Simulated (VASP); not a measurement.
# Electronic density of states of Te

Te in the trigonal space group P3₁21, with a = 4.483 Å and c = 5.945 Å. An r²SCAN+rVV10 calculation by VASP (9 × 9 × 6 k-points). The cell was relaxed with r²SCAN+rVV10. Zero is the top of the valence band.

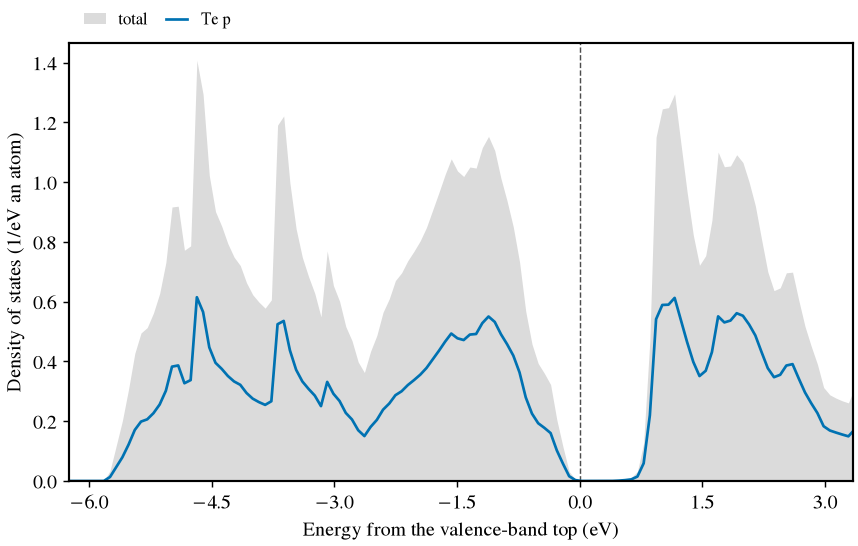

A gap of 0.34 eV parts the filled from the empty states on this mesh. A run along a band path gives 0.31 eV. From about −5.7 eV up to zero the filled states follow one another without a break and hold 4 electrons an atom; taken together they are mainly Te p (about 45 %). The run's other 2 electrons an atom lie deeper. In the first eV above the gap the states are mainly Te p (about 45 %). Gaps from r²SCAN tend to be too small. Shares are parts of the total, and like the curves by orbital they count only what lies inside spheres round the atoms. The run leaves out spin–orbit coupling, which for Te splits and shifts bands noticeably.

The run (VASP, SCF and DOS, r2SCAN+rVV10, Te, 3 atoms, k-mesh 9×9×6, cutoff 400 eV) took 1.7 min on 2 MPI ranks of Intel Xeon 6975P-C (Granite Rapids), shared host.
